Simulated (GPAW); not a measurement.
# Ga2S3 (Cc): G0W0 with GPAW, start to end

How does a plane-wave GW calculation on Ga2S3 (Cc) run from the first input to the gap?

Program: GPAW 26.7.0. Level of theory: LDA and many-body steps on it, plane waves. Results are calculated unless marked as measured.

## (1) Set-up

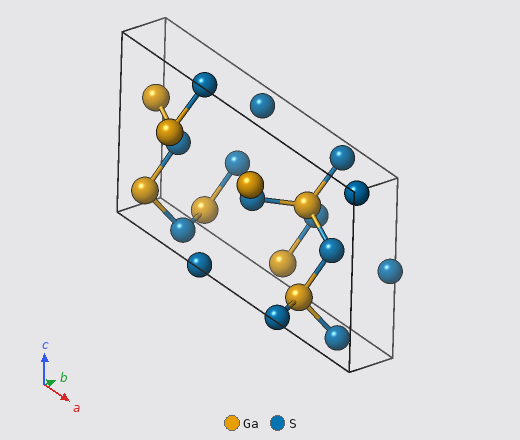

Start, viewed slightly off an axis; gallium orange, sulfur blue. This picture shows the conventional cell, with its axes. Bonds to atoms that aren't drawn are left out. Some periodic images of atoms are drawn too.

The cell and positions come from the Crystallography Open Database and are kept as given unless a step says otherwise.

## (2) Ground state

This step: GPAW 26.7.0; DFT, LDA, plane waves, PAW.

The ground-state density comes first.

The input, run.py:

```python
import json
import numpy as np
from gpaw.mpi import world
from ase import Atoms
from gpaw import GPAW, PW, FermiDirac

atoms = Atoms(['Ga', 'Ga', 'Ga', 'Ga', 'S', 'S', 'S', 'S', 'S', 'S'],
    cell=[[5.5535000000, -3.1975000000, 0.0000000000],
      [5.5535000000, 3.1975000000, 0.0000000000],
      [-3.6339226554, 0.0000000000, 6.0074160114]],
    scaled_positions=[[0.6397900000, 0.4444700000, 0.1251200000],
      [0.4444700000, 0.6397900000, 0.6251200000],
      [0.2682000000, 0.1323200000, 0.1155900000],
      [0.1323200000, 0.2682000000, 0.6155900000],
      [0.9089000000, 0.0811000000, 0.9838000000],
      [0.0811000000, 0.9089000000, 0.4838000000],
      [0.4303000000, 0.2453000000, 0.4999000000],
      [0.2453000000, 0.4303000000, 0.9999000000],
      [0.5901000000, 0.7581000000, 0.0084000000],
      [0.7581000000, 0.5901000000, 0.5084000000]],
    pbc=(True, True, True))
calc = GPAW(mode=PW(450),
    xc='LDA',
    kpts={'size': (4, 4, 4), 'gamma': True},
    occupations=FermiDirac(0.001),
    nbands=-11,
    convergence={'density': 1e-6, 'bands': -3},
    maxiter=100,
    txt='gs.txt')
atoms.calc = calc
res = {'energy': atoms.get_potential_energy()}
kpts = calc.get_ibz_k_points()
res['kpts'] = kpts
res['eigenvalues'] = [calc.get_eigenvalues(kpt=k) for k in range(len(kpts))]
res['n_electrons'] = calc.get_number_of_electrons()
calc.write('gs.gpw')

if world.rank == 0:
    with open('result.json', 'w') as f:
        json.dump(res, f, default=lambda x: x.tolist())
```

Command:

```sh
$ mpirun -n 8 gpaw python run.py
```

Numbers of over 12 decimals in the logs are rounded to 6 here.

The program printed:

```text
__  _  _
 | _ |_)|_||  |
 |__||  | ||/\| - 26.7.0

Input parameters:
  mode=PW(ecut=450.000000),
  convergence={'density': 1e-06, 'bands': -3},
  kpts=MonkhorstPack(size=(4, 4, 4), gamma=True),
  maxiter=100,
  nbands=-11,
  occupations=Occupations(name='fermi-dirac', width=0.001, fixmagmom=False),
  xc=XC(name='LDA')
  [... matrices ...]
Diagonalizing LCAO Hamiltonian
Converting LCAO to pw mode

          S

            S       S
         Ga       Ga
             S        S

             Ga       Ga   S

Atoms  # Å, Bohr magnetons
|   | symbol |         x |         y |        z |    initial magnetic moments |
| 0 |     Ga |  5.566762 | -0.624536 | 0.751648 | ( 0.0000,  0.0000,  0.0000) |
| 1 |     Ga |  3.749800 |  0.624536 | 3.755356 | ( 0.0000,  0.0000,  0.0000) |
| 2 |     Ga |  1.804243 | -0.434476 | 0.694397 | ( 0.0000,  0.0000,  0.0000) |
| 3 |     Ga | -0.012719 |  0.434476 | 3.698105 | ( 0.0000,  0.0000,  0.0000) |
| 4 |      S |  1.922912 | -2.646891 | 5.910096 | ( 0.0000,  0.0000,  0.0000) |
| 5 |      S |  3.739873 |  2.646891 | 2.906388 | ( 0.0000,  0.0000,  0.0000) |
| 6 |      S |  1.935347 | -0.591538 | 3.003107 | ( 0.0000,  0.0000,  0.0000) |
| 7 |      S |  0.118385 |  0.591538 | 6.006815 | ( 0.0000,  0.0000,  0.0000) |
| 8 |      S |  7.456704 |  0.537180 | 0.050462 | ( 0.0000,  0.0000,  0.0000) |
| 9 |      S |  5.639742 | -0.537180 | 3.054170 | ( 0.0000,  0.0000,  0.0000) |

Unit cell  # Å
| periodic |         x |         y |        z |  lengths |     angles |
|      yes |  5.553500 | -3.197500 | 0.000000 | 6.408227 | 116.650344 |
|      yes |  5.553500 |  3.197500 | 0.000000 | 6.408227 | 116.650344 |
|      yes | -3.633923 |  0.000000 | 6.007416 | 7.021000 |  59.863493 |

Number of symmetries: 1
Symmetry operations  # r_c * U_cc + t_c -> r_c
|   | kind |            matrix            |
| 0 |  E   |  1, 0, 0,  0, 1, 0,  0, 0, 1 |

BZ-sampling:
  Number of BZ points: 64
  Number of IBZ points: 36

  Monkhorst-Pack size: [4, 4, 4]
  Monkhorst-Pack shift: [0.125, 0.125, 0.125]

K-points  # in reciprocal-cell coordinates
|     |                                coordinates |     weight |
|   0 | (  0.00000000,   0.00000000,   0.00000000) | 0.01562500 |
|   1 | (  0.00000000,   0.00000000,   0.25000000) | 0.03125000 |
|   2 | (  0.00000000,   0.00000000,   0.50000000) | 0.01562500 |
|   3 | (  0.00000000,   0.25000000,  -0.25000000) | 0.03125000 |
|   4 | (  0.00000000,   0.25000000,   0.00000000) | 0.03125000 |
|   5 | (  0.00000000,   0.25000000,   0.25000000) | 0.03125000 |
|   6 | (  0.00000000,   0.25000000,   0.50000000) | 0.03125000 |
|   7 | (  0.00000000,   0.50000000,   0.00000000) | 0.01562500 |
|   8 | (  0.00000000,   0.50000000,   0.25000000) | 0.03125000 |
|   9 | (  0.00000000,   0.50000000,   0.50000000) | 0.01562500 |
| ... |                                            |            |
|  35 | (  0.50000000,   0.50000000,   0.50000000) | 0.01562500 |

Plane wave coefficients: 4660
Cutoff: 450.000000 eV

Spin-components: 1 (collinear spins)
Bands:           35
Projectors:      50
Spin-degeneracy: 2
Datatype:        complex128

  Storage: CPU
  Wave functions: 92_675_520 bytes (11_584_440 per core)
  Projectors: 76_788_288 bytes (9_598_536 per core)
  [... matrices ...]
Parallelization:
  kpt:    4
  domain: 2
  band:   1

Density:
  Valence electrons: 48.0
  Components: 1
  Grid points: [32 32 35]
  Charge: 0.0  # |e|

Potential:
  Grid points: [32 32 35]

species:
  Ga:
    name:    Gallium
    Z:       31.0
    valence: 3
    core:    28
    charge:  0.0  # [|e|]
    compensation charges:
      type: gauss
      rc: 0.37  # [Å]
      lmax: 2
    cutoffs:
      filter: 2.06  # [Å]
      core: 4.17  # [Å]
    projectors
    | kind |    occ | energy [eV] | rcut [Å] |
    |   4s |  2.000 |      -9.167 |    1.164 |
    |   4p |  1.000 |      -2.734 |    1.164 |
    |    s |        |      18.045 |    1.164 |
    |    p |        |      24.478 |    1.164 |
    |    d |        |       0.000 |    1.164 |

    Using partial waves for Ga as LCAO basis

  S:
    name:    Sulfur
    Z:       16.0
    valence: 6
    core:    10
    charge:  0.0  # [|e|]
    compensation charges:
      type: gauss
      rc: 0.24  # [Å]
      lmax: 2
    cutoffs:
      filter: 1.77  # [Å]
      core: 1.66  # [Å]
    projectors
    | kind |    occ | energy [eV] | rcut [Å] |
    |   3s |  2.000 |     -17.278 |    0.974 |
    |   3p |  4.000 |      -7.106 |    0.979 |
    |    s |        |       9.933 |    0.974 |
    |    p |        |      20.105 |    0.979 |
    |    d |        |       0.000 |    0.900 |

    Using partial waves for S as LCAO basis

Reference energy: -276179.728072  # eV

eigensolver:
  PPCG
  Converge bands: -3
  niter=2

density mixing:
  MSR1-Mixer
  Pratt-step length: 0.05
  Maximum mixing coefficient: 0.75
  Old densities: 10
  SVD Regularization: 0.005
  Good broyden scale: 1.0
  Trust region scale: 1.0
  Backstep threshold: 4.0
  History deletion threshold: 6.0
  Fourier metric: weight=20.0, sigma=0.015

occupation numbers:
  Fermi-Dirac:
    width: 0.0010  # eV

poisson solver:
  ecut: 3600.000000  # eV

xc functional:
  name: None

Initialization done in: 1.306 s

convergence criteria:
- Maximum integral of absolute [dens]ity change: 1e-06 electrons / valence electron
- Maximum [total energy] change in last 3 cyles: 0.0005 eV / valence electron
- Maximum integral of absolute [eigenst]ate change: 4e-08 eV^2 / valence electron
maximum number of iterations: 100

SCF iterations
|iter     |     time |      energy | eigst |  dens |
|iter:   1|  |  -50.383117 | +0.50 |       |
|iter:   2|  |  -50.140349 | -1.01 | -0.91 |
|iter:   3|  |  -49.026974 | -1.25 | -0.96 |
|iter:   4|  |  -48.907029 | -1.88 | -1.40 |
|iter:   5|  |  -48.899888 | -2.90 | -1.84 |
|iter:   6|  |  -48.898901c| -3.52 | -2.30 |
|iter:   7|  |  -48.898748c| -4.21 | -2.78 |
|iter:   8|  |  -48.898753c| -4.96 | -3.27 |
|iter:   9|  |  -48.898753c| -5.39 | -4.11 |
|iter:  10|  |  -48.898753c| -5.83 | -4.54 |
|iter:  11|  |  -48.898753c| -6.54 | -4.94 |
|iter:  12|  |  -48.898753c| -7.03 | -5.67 |
|iter:  13|  |  -48.898753c| -7.26 | -6.18c|
|iter:  14|  |  -48.898753c| -7.75c| -6.75c|

Converged in 14 steps
SCF loop duration: 19.691 s (1.407 s/step)
Energy contributions relative to reference atoms: (reference = -276179.728072)
  [... matrices ...]
Energy contributions:
  Kinetic:         106.436711
  Coulomb:         -96.736761
  Zero:              0.353900
  External:          0.000000
  Xc:              -58.952603
  Entropy:          -0.000000
  Spinorbit:         0.000000
  ----------------------------
  Free energy:     -48.898753
  Extrapolated:    -48.898753

dipole moment: (-18.013695, 0.000000, 10.109615)  # |e|*Ang

Fermi level: 4.314
Eigenvalues  # (at kpt = [0.000, 0.000, 0.000])
| band index |      eig [eV] | occ [0-2] |
|          0 |       -10.285 |     2.000 |
|        ... |               |           |
|         16 |         1.248 |     2.000 |
|         17 |         1.736 |     2.000 |
|         18 |         2.247 |     2.000 |
|         19 |         2.529 |     2.000 |
|         20 |         2.829 |     2.000 |
|         21 |         3.207 |     2.000 |
|         22 |         3.353 |     2.000 |
|         23 |         3.888 |     2.000 |
|         24 |         5.583 |     0.000 |
[...]
|         28 |         7.975 |     0.000 |
|         29 |         8.435 |     0.000 |
|         30 |         8.902 |     0.000 |
|         31 |         9.248 |     0.000 |
|        ... |               |           |
|         34 |        10.198 |     0.000 |

Gap: 1.695 eV
Transition (v -> c):
  (s=0, k=0, n=23, [0.00, 0.00, 0.00]) -> (s=0, k=0, n=24, [0.00, 0.00, 0.00])
No difference between direct/indirect transitions
# Writing to gs.gpw (mode='')
  [... matrices ...]
```

Wall time 23 s (8 MPI ranks of Arm Neoverse V2, shared host); peak memory 1.5 GiB; 2.8 min of CPU time.

This step gave:

```yaml
total_energy: -48.90 eV
gap: 1.695 eV
k_of_the_valence_top: 0, 0, 0
k_of_the_conduction_bottom: 0, 0, 0
least_direct_gap: 1.695 eV
```

The gap is direct, at Γ.

## (3) Bands along the symmetry lines

The cheap functional maps the bands first; the places of the edges decide which points the dearer methods must see.

The input, run.py:

```python
import json
import numpy as np
from gpaw.mpi import world
from gpaw import GPAW

path = [[0.000000, 0.000000, 0.000000],
    [-0.045400, 0.045400, 0.000000],
    [-0.090800, 0.090800, 0.000000],
    [-0.136200, 0.136200, 0.000000],
    [-0.181600, 0.181600, 0.000000],
    [-0.227001, 0.227001, 0.000000],
    [-0.272401, 0.272401, 0.000000],
    [-0.317801, 0.317801, 0.000000],
    [-0.363201, 0.363201, 0.000000],
    [-0.636799, -0.363201, 0.000000],
    [-0.619699, -0.380301, 0.000000],
    [-0.602599, -0.397401, 0.000000],
    [-0.585499, -0.414501, 0.000000],
    [-0.568400, -0.431600, 0.000000],
    [-0.551300, -0.448700, 0.000000],
    [-0.534200, -0.465800, 0.000000],
    [-0.517100, -0.482900, 0.000000],
    [-0.500000, -0.500000, 0.000000],
    [-0.437500, -0.437500, 0.000000],
    [-0.375000, -0.375000, 0.000000],
    [-0.312500, -0.312500, 0.000000],
    [-0.250000, -0.250000, 0.000000],
    [-0.187500, -0.187500, 0.000000],
    [-0.125000, -0.125000, 0.000000],
    [-0.062500, -0.062500, 0.000000],
    [0.000000, 0.000000, 0.000000],
    [-0.062500, -0.062500, 0.062500],
    [-0.125000, -0.125000, 0.125000],
    [-0.187500, -0.187500, 0.187500],
    [-0.250000, -0.250000, 0.250000],
    [-0.312500, -0.312500, 0.312500],
    [-0.375000, -0.375000, 0.375000],
    [-0.437500, -0.437500, 0.437500],
    [-0.500000, -0.500000, 0.500000],
    [-0.528686, -0.471314, 0.500000],
    [-0.557372, -0.442628, 0.500000],
    [-0.586058, -0.413942, 0.500000],
    [-0.614744, -0.385256, 0.500000],
    [-0.643430, -0.356570, 0.500000],
    [-0.672115, -0.327885, 0.500000],
    [-0.700801, -0.299199, 0.500000],
    [-0.729487, -0.270513, 0.500000],
    [-0.270513, 0.270513, 0.500000],
    [-0.236699, 0.236699, 0.500000],
    [-0.202885, 0.202885, 0.500000],
    [-0.169070, 0.169070, 0.500000],
    [-0.135256, 0.135256, 0.500000],
    [-0.101442, 0.101442, 0.500000],
    [-0.067628, 0.067628, 0.500000],
    [-0.033814, 0.033814, 0.500000],
    [0.000000, 0.000000, 0.500000],
    [0.000000, 0.000000, 0.437500],
    [0.000000, 0.000000, 0.375000],
    [0.000000, 0.000000, 0.312500],
    [0.000000, 0.000000, 0.250000],
    [0.000000, 0.000000, 0.187500],
    [0.000000, 0.000000, 0.125000],
    [0.000000, 0.000000, 0.062500],
    [0.000000, 0.000000, 0.000000],
    [-0.500000, 0.000000, 0.500000],
    [-0.437500, 0.000000, 0.437500],
    [-0.375000, 0.000000, 0.375000],
    [-0.312500, 0.000000, 0.312500],
    [-0.250000, 0.000000, 0.250000],
    [-0.187500, 0.000000, 0.187500],
    [-0.125000, 0.000000, 0.125000],
    [-0.062500, 0.000000, 0.062500],
    [0.000000, 0.000000, 0.000000],
    [-0.062500, 0.000000, 0.000000],
    [-0.125000, 0.000000, 0.000000],
    [-0.187500, 0.000000, 0.000000],
    [-0.250000, 0.000000, 0.000000],
    [-0.312500, 0.000000, 0.000000],
    [-0.375000, 0.000000, 0.000000],
    [-0.437500, 0.000000, 0.000000],
    [-0.500000, 0.000000, -0.000000]]
calc = GPAW('gs.gpw').fixed_density(kpts=path,
    symmetry='off',
    nbands=34,
    convergence={'bands': 30},
    txt='bands.txt')
res = {}
kpts = calc.get_ibz_k_points()
res['kpts'] = kpts
res['eigenvalues'] = [calc.get_eigenvalues(kpt=k) for k in range(len(kpts))]
res['n_electrons'] = calc.get_number_of_electrons()

if world.rank == 0:
    with open('result.json', 'w') as f:
        json.dump(res, f, default=lambda x: x.tolist())
```

Command:

```sh
$ mpirun -n 8 gpaw python run.py
```

The program printed:

```text
Diagonalizing LCAO Hamiltonian
Converting LCAO to pw mode
convergence criteria:
- Maximum integral of absolute [eigenst]ate change: 4e-08 eV^2 / valence electron
maximum number of iterations: 100

SCF iterations
|iter     |     time |      energy | eigst |  dens |
|iter:   1|  |             | +0.36 |       |
|iter:   2|  |             | -1.18 |       |
|iter:   3|  |             | -2.21 |       |
[...]
|iter:  14|  |             | -6.90 |       |
|iter:  15|  |             | -7.25 |       |
|iter:  16|  |             | -7.58c|       |
SCF steps: 16
  __  _  _
 | _ |_)|_||  |
 |__||  | ||/\| - 26.7.0

Input parameters:
  mode=PW(ecut=450.000000),
  convergence={'bands': 30},
  gpts=array([32, 32, 35]),
  kpts=KPoints(kpts=array([[ 0.      ,  0.      ,  0.      ],
         [-0.0454  ,  0.0454  ,  0.      ],
         [-0.0908  ,  0.0908  ,  0.      ],
         [-0.1362  ,  0.1362  ,  0.      ],
[...]
[-0.227001,  0.227001,  0.      ],
         [-0.272401,  0.272401,  0.      ],
         [-0.317801,  0.317801,  0.      ],
[...]
[ 0.      ,  0.      ,  0.      ],
[...]
[-0.067628,  0.067628,  0.5     ],
         [-0.033814,  0.033814,  0.5     ],
         [ 0.      ,  0.      ,  0.5     ],
         [ 0.      ,  0.      ,  0.4375  ],
[...]
[ 0.      ,  0.      ,  0.      ],
[...]
[ 0.      ,  0.      ,  0.      ],
[...]
[-0.375   ,  0.      ,  0.      ],
         [-0.4375  ,  0.      ,  0.      ],
         [-0.5     ,  0.      , -0.      ]])),
  maxiter=100,
  nbands=34,
  occupations=Occupations(name='fermi-dirac', width=0.001, fixmagmom=False),
  parallel={},
  symmetry=Symmetry(point_group=False, time_reversal=False),
  xc=XC(name='LDA')
```

Wall time 44 s (8 MPI ranks); peak memory 2 GiB; 5.1 min of CPU time.

Numbers from this step:

- gap: 1.694 eV
- k of the valence top: -0.0454, 0.0454, 0
- k of the conduction bottom: 0, 0, 0
- least direct gap: 1.695 eV

The gap is 1.694 eV, as in the run before at this level.

The electronic bands at the labelled points (eV, zero at the top of the highest filled band):

```
     point  band 21  band 22  band 23  band 24  band 25  band 26  band 27  band 28
         Γ    -1.06    -0.68    -0.54     0.00     1.69     2.22     3.02     3.28
         C    -1.54    -1.30    -1.17    -0.22     2.29     2.50     2.61     2.96
jump to C2    -1.54    -1.30    -1.17    -0.22     2.29     2.50     2.61     2.96
        Y2    -1.80    -1.51    -1.48    -0.26     2.51     2.82     3.05     3.37
         Γ    -1.06    -0.68    -0.54     0.00     1.69     2.22     3.02     3.28
        M2    -1.51    -1.51    -0.59    -0.59     2.41     2.41     3.23     3.23
         D    -1.44    -1.44    -0.66    -0.66     2.57     2.57     2.92     2.92
jump to D2    -1.44    -1.44    -0.66    -0.66     2.57     2.57     2.92     2.92
         A    -1.14    -1.14    -0.62    -0.62     2.82     2.82     3.53     3.53
         Γ    -1.06    -0.68    -0.54     0.00     1.69     2.22     3.02     3.28
jump to L2    -1.69    -1.18    -0.95    -0.62     2.39     2.86     3.32     3.43
         Γ    -1.06    -0.68    -0.54     0.00     1.69     2.22     3.02     3.28
        V2    -1.50    -1.38    -1.21    -0.13     2.36     2.46     3.03     3.28
```

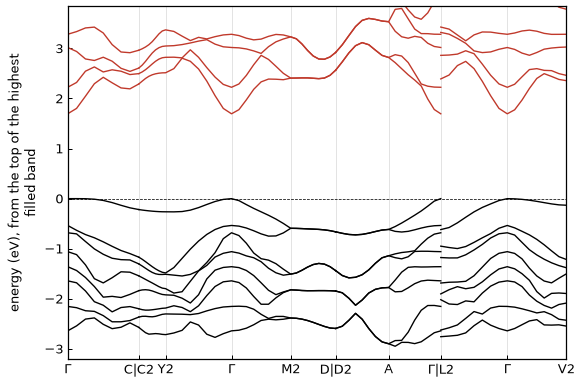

Electronic bands along the path; lines of filled and empty bands in two colours.

## (4) Empty states on the mesh, 4×4×2 mesh, 728 bands

The sums over transitions need many empty states on a uniform mesh; this step solves for them.

The input, run.py:

```python
import json
import numpy as np
from gpaw.mpi import world
from gpaw import GPAW

calc = GPAW('gs.gpw').fixed_density(kpts={'size': (4, 4, 2), 'gamma': True},
    parallel={'domain': 1, 'band': 1},
    txt='nscf.txt')
calc.diagonalize_full_hamiltonian(nbands=728)
calc.write('full.gpw', mode='all')
res = {}
kpts = calc.get_ibz_k_points()
res['kpts'] = kpts
res['eigenvalues'] = [calc.get_eigenvalues(kpt=k) for k in range(len(kpts))]
res['n_electrons'] = calc.get_number_of_electrons()

if world.rank == 0:
    with open('result.json', 'w') as f:
        json.dump(res, f, default=lambda x: x.tolist())
```

Command:

```sh
$ mpirun -n 8 gpaw python run.py
```

The program printed:

```text
Diagonalizing LCAO Hamiltonian
Converting LCAO to pw mode
convergence criteria:
- Maximum integral of absolute [eigenst]ate change: 4e-08 eV^2 / valence electron
maximum number of iterations: 100

SCF iterations
|iter     |     time |      energy | eigst |  dens |
|iter:   1|  |             | +0.47 |       |
|iter:   2|  |             | -1.06 |       |
|iter:   3|  |             | -2.07 |       |
[...]
|iter:  17|  |             | -7.26 |       |
|iter:  18|  |             | -7.35 |       |
|iter:  19|  |             | -7.48c|       |
SCF steps: 19
  __  _  _
 | _ |_)|_||  |
 |__||  | ||/\| - 26.7.0

Input parameters:
  mode=PW(ecut=450.000000),
  convergence={'density': 1e-06, 'bands': -3},
  gpts=array([32, 32, 35]),
  kpts=MonkhorstPack(size=(4, 4, 2), gamma=True),
  maxiter=100,
  nbands=35,
  occupations=Occupations(name='fermi-dirac', width=0.001, fixmagmom=False),
  parallel={'domain': 1, 'band': 1},
  xc=XC(name='LDA')
Matrix size: 4614x4614
# Writing to full.gpw (mode='all')
  [... matrices ...]

timing:  # [seconds]
  Total: 332.908  # ━━━━━━━━━━━━━━━━━━━━━━━━━━━━━━━━━━━━━━━━━━━━━━━━━━━━━━━━━
```

Wall time 5.9 min (8 MPI ranks); peak memory 17 GiB.

Numbers from this step:

```
gap                                                           : 1.695 eV
k of the valence top                                          : 0, 0, 0
k of the conduction bottom                                    : 0, 0, 0
least direct gap                                              : 1.695 eV
k points computed                                             : 20
lowest point of the top converged band, above the valence top : 119.6020 eV
```

On this mesh the gap is 1.695 eV.

[end of part 1 of 2]

[Paths, hosts, dates, memory and timing lines, banners, echoed tables and standing remarks are left out of the program output.]

[Logs are printed without paths, hosts, clocks, repeated set-up lines and the standing remarks that a program may print on its own settings, such as how far it seeks lower states.]

[Runs of the session that timed out or met a known fault of the program may be left out.]

[Hosts, paths, dates, database ids (printed as entryN), source tags and the programs' standing remarks are cut or masked in the printed files.]
